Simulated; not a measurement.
**Run report: GdSc$_{6}$, single-point calculation (part 1 of 2)**

System: GdSc$_{6}$ (7 atoms in the cell).
Method: DFT PBE, scalar-relativistic, plane waves, PAW, spin-polarised.

The structure was made by a generator, so it may or may not be a known phase. Figures and captions count atoms from 1; the log counts them from 0 in places.

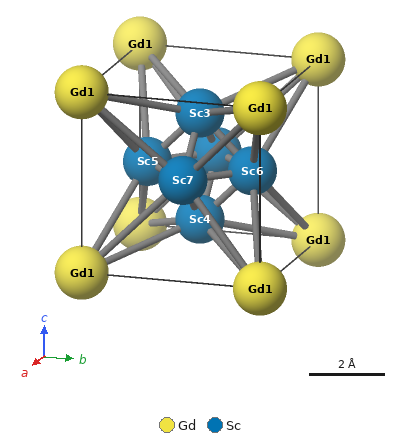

Figure 1. The structure (ball-and-stick view of the cell of the calculation, seen slightly off an axis; atoms are numbered from 1 in the order of the input).

### Results in brief

```tsv
quantity	value
outcome	converged
space group (tolerance 0.01 Å)	Pm-3m (221)
electrons treated	84
free energy	−22119.7444 eV
Fermi energy	13.834 eV
gap on the k-point mesh	none (metallic)
net moment of the cell	7.75 μB
integrated absolute moment	7.91 μB
pressure	51.06 GPa
largest force (length of the vector)	7.988 eV/Å
hardware	1 thread of Arm Neoverse V1, 24 GiB of memory available, shared host
wall time	34 s
peak memory	0.51 GiB
```

### Remarks

The cell is under a pressure of 51 GPa at this level, so it is not at its equilibrium volume.

### Input file
```yaml
crystal:
  lattice:
    - [5.06200831, 0.0, 0.0]
    - [0.0, 5.06200831, 0.0]
    - [0.0, 0.0, 5.06200831]
  atoms:
    - { symbol: Gd, position: [0.0, 0.0, 0.0], spin: 7.0 }
    - { symbol: Sc, position: [0.2056634, 0.5, 0.5] }
    - { symbol: Sc, position: [0.5, 0.5, 0.7943366] }
    - { symbol: Sc, position: [0.5, 0.5, 0.2056634] }
    - { symbol: Sc, position: [0.5, 0.2056634, 0.5] }
    - { symbol: Sc, position: [0.5, 0.7943366, 0.5] }
    - { symbol: Sc, position: [0.7943366, 0.5, 0.5] }
basis:
  ecutwfc: 420
kpoints:
  mp_grid: { grid: [4, 4, 4] }
hamiltonian:
  xc: pbe
scf:
  occupations: { method: gaussian, width: 0.1 }
  lower_state_search: "off"
output:
  forces: true
  stress: true
  eigenvalues: true
  populations: true
magnetization:
  spin_polarized: true
```

Command:
```bash
dft run input.yaml --threads 1 --pin off --max-ram 2560MiB --backend cpu --events-out ev --progress --plain --runs-dir out
```

### Log
```
Gd: projections on atomic orbitals take those of the free atom [Kr 4d10] 4f7 5s2 5p6 5d1 6s2, of charge +0.00 (hamiltonian.pseudopotentials.projection_atoms); the dataset's partial waves leave at most 2.5e-4 of an orbital's norm unspanned inside its sphere
Engine: dft, aarch64-unknown-linux-gnu
Pseudopotentials: kind: paw
Pseudopotential: Gd, paw, valence charge 18, recommended cutoff 420 eV (normal), Gd.paw
Pseudopotential: Sc, paw, valence charge 11, recommended cutoff 420 eV (normal), Sc.paw
Functional definition: PBE
  parameter kappa = 0.804
  parameter beta = 0.06672455060314922
  exchange = pbe_x(kappa = kappa, mu = beta*pi^2/3)
  correlation = pbe_c(beta = beta)
Crystal: 7 atoms, lattice volume = 129.709 Å³
Basis set: ecut = 420 eV, 2517 PW (Γ), exchange–correlation on 72×72×72 points (8 copies of the dense FFT grid, shifted against one another)
Bands: 55, of which v1, the nominal top of the filled ones, is band 42 counted from 1 (41 counted from 0)
Symmetry: 48 space group operations
Space group: Pm-3m (ITA 221), of the structure as read, at distance tolerance 5.1e-5 Å
Magnetic group: BNS 221.92 (UNI 1594), of the structure as read, at distance tolerance 5.1e-5 Å
k-points: 10 of 64
Non-local potential: Gd, projectors of the file, l = 0: 3, l = 1: 2, l = 2: 2, l = 3: 3
Non-local potential: Sc, projectors of the file, l = 0: 3, l = 1: 2, l = 2: 3, l = 3: 1
PAW form: soft (Blöchl's): semilocal exchange-correlation on the pseudo side does not see the compensation charge
PAW one-centre angular grid: Gd, 590 points (default); XC on 64 Gauss nodes
PAW one-centre angular grid: Sc, 590 points (default); XC on 64 Gauss nodes
Initial density: superposition of atomic densities (chi_scale 0.1, normalization cell)
Starting moments: Σ|m| = 7 μB on 1 of 7 sites
Initial wavefunctions: pseudopotential atomic-orbital guess
Functional: x = pbe(κ = 0.804, μ = 0.2195149727645171), c = pbe(β = 0.06672455060314922)
SCF iter   1: F=—  HF=-22164.259370 eV  |F-HF|=—  |Δ(HF+E_count)|=         —  Δρ=4.51e-1 (↑4.51e-1 ↓1.91e-1)  dr2=9.34e2  dr2_m=2.69e1  M=0.463 μB ∫|m|=0.510 μB  β_m=0.02  ethr=3.10e-3  ⟨swp⟩=6.2  Hψ=4302  notcnv=0
Mixer restart at iter 1: flushing history
preconditioner: auto → Kerker (q_TF=auto, 2.538 Å⁻¹)  [metal: Δε(μ)=0.045 eV  Ē_g=6.483 eV  σ=0.100 eV  W_gap=0.25  n_scr=32 (ndim 8)  ℏωp=19.0 eV  f_vac=0.000  D(μ)=11.30/eV (n_scr^D=146)]
spin=Collinear: Kerker preconditioning applied to the charge; magnetization (m = ρ↑ − ρ↓) channel mixes plain (no charge-response kernel on spin).
SCF iter   2: F=—  HF=-22148.687700 eV  |F-HF|=—  |Δ(HF+E_count)|=    1.56e1  Δρ=4.40e-1 (↑4.40e-1 ↓1.87e-1)  dr2=8.98e2  dr2_m=2.56e1  M=0.466 μB ∫|m|=0.498 μB  β_m=0.02  ethr=3.10e-3  ⟨swp⟩=3.0  Hψ=1909  notcnv=0  defer=69
Mixer restart at iter 2: flushing history
SCF iter   3: F=—  HF=-22138.717264 eV  |F-HF|=—  |Δ(HF+E_count)|=    9.97e0  Δρ=1.64e-1 (↑1.58e-1 ↓1.64e-1)  dr2=1.12e2  dr2_m=2.44e1  M=7.109 μB ∫|m|=7.141 μB  β_m=1.00  ethr=3.10e-3  ⟨swp⟩=3.6  Hψ=2659  notcnv=2  defer=82
SCF iter   4: F=—  HF=-22144.373073 eV  |F-HF|=—  |Δ(HF+E_count)|=    5.66e0  Δρ=5.63e-1 (↑5.63e-1 ↓8.94e-2)  dr2=8.09e2  dr2_m=8.24e1  M=0.338 μB ∫|m|=0.617 μB  β_m=0.02  ethr=3.10e-3  ⟨swp⟩=4.8  Hψ=2891  notcnv=0  defer=84
Mixer restart at iter 4: flushing history
SCF iter   5: F=—  HF=-22129.788481 eV  |F-HF|=—  |Δ(HF+E_count)|=    1.46e1  Δρ=5.43e-1 (↑5.43e-1 ↓8.60e-2)  dr2=7.60e2  dr2_m=7.66e1  M=0.464 μB ∫|m|=0.708 μB  β_m=0.02  ethr=3.10e-3  ⟨swp⟩=4.0  Hψ=2227  notcnv=0  defer=69
Mixer restart at iter 5: flushing history
SCF iter   6: F=—  HF=-22123.493497 eV  |F-HF|=—  |Δ(HF+E_count)|=    6.29e0  Δρ=5.53e-2 (↑4.78e-2 ↓5.53e-2)  dr2=5.60e1  dr2_m=4.37e-1  M=7.065 μB ∫|m|=7.110 μB  β_m=1.00  ethr=3.10e-3  ⟨swp⟩=3.6  Hψ=2318  notcnv=2  defer=69
SCF iter   7: F=—  HF=-22126.776663 eV  |F-HF|=—  |Δ(HF+E_count)|=    3.28e0  Δρ=5.47e-1 (↑5.47e-1 ↓6.53e-2)  dr2=6.67e2  dr2_m=8.21e1  M=0.586 μB ∫|m|=0.756 μB  β_m=0.02  ethr=3.10e-3  ⟨swp⟩=3.9  Hψ=2427  notcnv=0  defer=80
Mixer restart at iter 7: flushing history
SCF iter   8: F=—  HF=-22121.310811 eV  |F-HF|=—  |Δ(HF+E_count)|=    5.47e0  Δρ=3.80e-2 (↑3.47e-2 ↓3.80e-2)  dr2=3.22e1  dr2_m=1.59e-2  M=7.109 μB ∫|m|=7.184 μB  β_m=1.00  ethr=3.10e-3  ⟨swp⟩=3.7  Hψ=2208  notcnv=0  defer=56
SCF iter   9: F=—  HF=-22121.972914 eV  |F-HF|=—  |Δ(HF+E_count)|=   6.62e-1  Δρ=1.42e-1 (↑1.42e-1 ↓3.42e-2)  dr2=7.40e1  dr2_m=4.34e0  M=5.667 μB ∫|m|=5.876 μB  β_m=0.08  ethr=3.10e-3  ⟨swp⟩=3.4  Hψ=2324  notcnv=0  defer=78
Mixer restart at iter 9: flushing history
SCF iter  10: F=—  HF=-22120.439578 eV  |F-HF|=—  |Δ(HF+E_count)|=    1.53e0  Δρ=2.77e-2 (↑2.21e-2 ↓2.77e-2)  dr2=1.46e1  dr2_m=4.33e-2  M=7.182 μB ∫|m|=7.255 μB  β_m=1.00  ethr=3.10e-3  ⟨swp⟩=3.5  Hψ=2130  notcnv=0  defer=88
SCF iter  11: F=—  HF=-22120.335445 eV  |F-HF|=—  |Δ(HF+E_count)|=   1.04e-1  Δρ=2.36e-2 (↑2.36e-2 ↓2.04e-2)  dr2=9.09e0  dr2_m=9.31e-3  M=7.205 μB ∫|m|=7.307 μB  β_m=1.00  ethr=3.10e-3  ⟨swp⟩=3.4  Hψ=1573  notcnv=0  defer=96
SCF iter  12: F=—  HF=-22120.028796 eV  |F-HF|=—  |Δ(HF+E_count)|=   3.07e-1  Δρ=2.15e-2 (↑2.15e-2 ↓1.78e-2)  dr2=2.32e0  dr2_m=7.17e-3  M=7.390 μB ∫|m|=7.504 μB  β_m=1.00  ethr=3.10e-3  ⟨swp⟩=3.9  Hψ=1835  notcnv=0  defer=99
SCF iter  13: F=—  HF=-22119.686534 eV  |F-HF|=—  |Δ(HF+E_count)|=   3.42e-1  Δρ=1.24e-2 (↑6.52e-3 ↓1.24e-2)  dr2=9.53e-1  dr2_m=1.45e-2  M=7.529 μB ∫|m|=7.646 μB  β_m=1.00  ethr=2.76e-3  ⟨swp⟩=4.8  Hψ=2664  notcnv=0  defer=76
SCF iter  14: F=—  HF=-22119.651018 eV  |F-HF|=—  |Δ(HF+E_count)|=   3.55e-2  Δρ=5.56e-3 (↑5.56e-3 ↓4.62e-3)  dr2=1.66e-1  dr2_m=6.43e-4  M=7.602 μB ∫|m|=7.735 μB  β_m=0.30  ethr=1.13e-3  ⟨swp⟩=4.5  Hψ=2124  notcnv=0  defer=71
Mixer restart at iter 14: flushing history
spin-set hold released at iteration 14 (site moments contracting): the magnetisation degrees of freedom join the quasi-Newton model from the next iteration; the mixer history was flushed
SCF iter  15: F=—  HF=-22119.701751 eV  |F-HF|=—  |Δ(HF+E_count)|=   5.07e-2  Δρ=4.23e-3 (↑4.23e-3 ↓2.47e-3)  dr2=6.85e-2  dr2_m=1.52e-3  M=7.598 μB ∫|m|=7.741 μB  β_m=0.61  ethr=1.98e-4  ⟨swp⟩=2.7  Hψ=1374  notcnv=0  defer=62
SCF iter  16: F=—  HF=-22119.750142 eV  |F-HF|=—  |Δ(HF+E_count)|=   4.84e-2  Δρ=2.89e-3 (↑1.86e-3 ↓2.89e-3)  dr2=4.87e-2  dr2_m=6.27e-4  M=7.679 μB ∫|m|=7.827 μB  β_m=0.50  ethr=8.16e-5  ⟨swp⟩=3.1  Hψ=2124  notcnv=0  defer=61
SCF iter  17: F=—  HF=-22119.743392 eV  |F-HF|=—  |Δ(HF+E_count)|=   6.75e-3  Δρ=1.43e-3 (↑5.93e-4 ↓1.43e-3)  dr2=2.25e-3  dr2_m=7.76e-4  M=7.632 μB ∫|m|=7.793 μB  β_m=0.75  ethr=5.79e-5  ⟨swp⟩=3.2  Hψ=1892  notcnv=0  defer=59
SCF iter  18: F=—  HF=-22119.744283 eV  |F-HF|=—  |Δ(HF+E_count)|=   8.91e-4  Δρ=4.78e-4 (↑4.78e-4 ↓3.87e-4)  dr2=8.86e-4  dr2_m=5.66e-5  M=7.670 μB ∫|m|=7.829 μB  β_m=0.73  ethr=2.68e-6  ⟨swp⟩=2.1  Hψ=2021  notcnv=0  defer=58
SCF iter  19: F=—  HF=-22119.744291 eV  |F-HF|=—  |Δ(HF+E_count)|=   8.73e-6  Δρ=2.86e-4 (↑1.70e-4 ↓2.86e-4)  dr2=1.29e-4  dr2_m=4.30e-5  M=7.676 μB ∫|m|=7.836 μB  β_m=0.82  ethr=1.05e-6  ⟨swp⟩=2.3  Hψ=1888  notcnv=0  defer=57
SCF iter  20: F=—  HF=-22119.744351 eV  |F-HF|=—  |Δ(HF+E_count)|=   6.02e-5  Δρ=8.46e-5 (↑8.46e-5 ↓8.06e-5)  dr2=1.42e-5  dr2_m=6.06e-6  M=7.693 μB ∫|m|=7.851 μB  β_m=0.90  ethr=1.53e-7  ⟨swp⟩=2.1  Hψ=1763  notcnv=0  defer=57
SCF iter  21: F=—  HF=-22119.744374 eV  |F-HF|=—  |Δ(HF+E_count)|=   2.30e-5  Δρ=8.94e-5 (↑6.93e-5 ↓8.94e-5)  dr2=1.30e-5  dr2_m=5.22e-6  M=7.707 μB ∫|m|=7.862 μB  β_m=0.95  ethr=1.69e-8  ⟨swp⟩=2.4  Hψ=1826  notcnv=0  defer=57
SCF iter  22: F=—  HF=-22119.744390 eV  |F-HF|=—  |Δ(HF+E_count)|=   1.56e-5  Δρ=4.55e-5 (↑3.56e-5 ↓4.55e-5)  dr2=6.90e-7  dr2_m=1.84e-6  M=7.720 μB ∫|m|=7.870 μB  β_m=0.97  ethr=1.55e-8  ⟨swp⟩=2.3  Hψ=1684  notcnv=0  defer=57
SCF iter  23: F=—  HF=-22119.744396 eV  |F-HF|=—  |Δ(HF+E_count)|=   6.25e-6  Δρ=2.75e-5 (↑2.75e-5 ↓2.15e-5)  dr2=3.57e-7  dr2_m=6.47e-7  M=7.731 μB ∫|m|=7.876 μB  β_m=0.99  ethr=8.21e-10  ⟨swp⟩=3.0  Hψ=2006  notcnv=0  defer=57
SCF iter  24: F=—  HF=-22119.744400 eV  |F-HF|=—  |Δ(HF+E_count)|=   3.43e-6  Δρ=1.75e-5 (↑9.76e-6 ↓1.75e-5)  dr2=4.40e-7  dr2_m=1.46e-7  M=7.742 μB ∫|m|=7.883 μB  β_m=0.95  ethr=4.26e-10  ⟨swp⟩=3.3  Hψ=2101  notcnv=0  defer=57
iter 25 met the thresholds in force, and the SCF goes on: an eigenvalue changes by 1.80 meV, over its tolerance of 0.50 meV (output.eigenvalues, Limitations)
SCF iter  25: F=-22119.744400 eV  HF=-22119.744400 eV  |F-HF|=6.40e-8  |Δ(HF+E_count)|=   2.60e-7  Δρ=6.62e-6 (↑3.45e-6 ↓6.62e-6)  dr2=7.24e-8  dr2_m=2.05e-8  M=7.746 μB ∫|m|=7.885 μB  β_m=0.97  ethr=1.19e-10  ⟨swp⟩=14.6  Hψ=6561  notcnv=0
SCF iter  26: F=-22119.744400 eV  HF=-22119.744400 eV  |F-HF|=3.35e-9  |Δ(HF+E_count)|=   2.48e-8  Δρ=1.41e-6 (↑6.63e-7 ↓1.41e-6)  dr2=3.84e-9  dr2_m=7.47e-10  M=7.747 μB ∫|m|=7.886 μB  ethr=8.62e-11  ⟨swp⟩=2.5  Hψ=3322  notcnv=0
SCF 1 converged in 26 iterations: F = -22119.744400 eV  dr2 = 3.84e-9
  greatest PAW one-centre occupation: 1.004 electrons in one spin orbital (limit 2), on the Sc atom at site 5 (counted from 0), in its partial waves of l = 1
```
